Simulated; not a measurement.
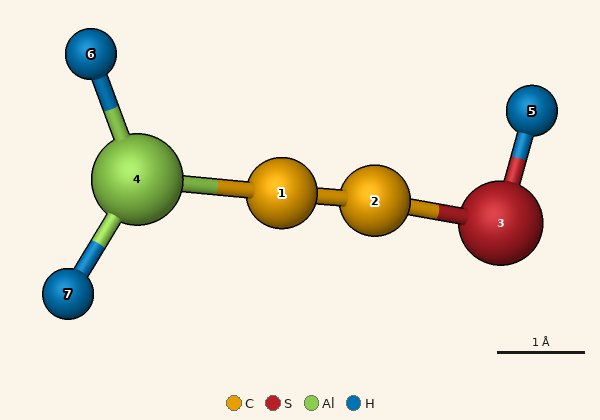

The input geometry (ball-and-stick view, seen at a tilt; atoms are numbered from 1 in the order of the input). Sticks mark near contacts. Bond lengths as drawn: Al–C 1.89 Å, Al–H 1.58 Å, C–C 1.22 Å, C–S 1.67 Å and H–S 1.35 Å.

# Single-point calculation, with input and output: C2H3AlS

System: C2H3AlS.
Method: RKS PBE-D4/def2-TZVPP.

The geometry comes from this level: PBE0-D4/def2-TZVP.

### Input file
```yaml
crystal:
  periodic: [false, false, false]
  atoms:
    - {symbol: C, position_ang: [0.107872, 0.005753, -0.115741]}
    - {symbol: C, position_ang: [0.989017, 0.516927, 0.556865]}
    - {symbol: S, position_ang: [2.282969, 1.187449, 1.372625]}
    - {symbol: Al, position_ang: [-1.274012, -0.783281, -1.144093]}
    - {symbol: H, position_ang: [1.612100, 1.554825, 2.481773]}
    - {symbol: H, position_ang: [-2.735390, -0.828603, -0.542986]}
    - {symbol: H, position_ang: [-0.919608, -1.369555, -2.568199]}
basis:
  gaussian: {orbitals: def2-TZVPP}
hamiltonian: {xc: pbe, dispersion: d4}
```

Hardware: 2 threads of Arm Neoverse V2, 23 GiB of memory available, shared host.

Run as:
```bash
dft run in.yaml --threads 2 --pin off --events-out ev --progress --plain --max-ram 4352MiB
```

### Log
```
Functional definition: PBE
  name "PBE"
  cite "Perdew, Burke & Ernzerhof, Phys. Rev. Lett. 77, 3865 (1996) doi:10.1103/PhysRevLett.77.3865"
  parent pbe
  parameter kappa = 0.804
  parameter beta = 0.06672455060314922
  exchange = pbe_x(kappa = kappa, mu = beta*pi^2/3)
  correlation = pbe_c(beta = beta)
1090 factors; their error is unknown
mean field evaluation 1: about -19530.2159 eV, gradient 7.1e1 eV
mean field evaluation 2: about -19418.2777 eV, gradient 1.7e2 eV
mean field evaluation 4: about -19537.4254 eV, gradient 4.8e1 eV
mean field evaluation 8: about -19543.3071 eV, gradient 8.9e-2 eV
mean field evaluation 16: about -19543.2951 eV, gradient 6.6e-5 eV
mean field -19543.29508096 eV, -718.2028473040 hartree, gradient 6.6e-5 eV, S^2 0.000000; 0 other end points of the search recorded, 0 dependent functions left out
reference -19543.29512588 eV, -718.2028489548 hartree; 22, 22 occupied and 166, 166 virtual orbitals, 1090 factors
Total energy: -19543.43573739 eV, -718.2080163324 hartree
```

### Key numbers

- outcome: converged
- total energy: −19543.4357 eV
- mean-field energy: −19543.2951 eV
- dispersion energy: −0.1406 eV
- SCF solution under orbital rotations: stable
- wall time: 1.6 s (CPU time 2.9 s)
- peak memory: 0.19 GiB
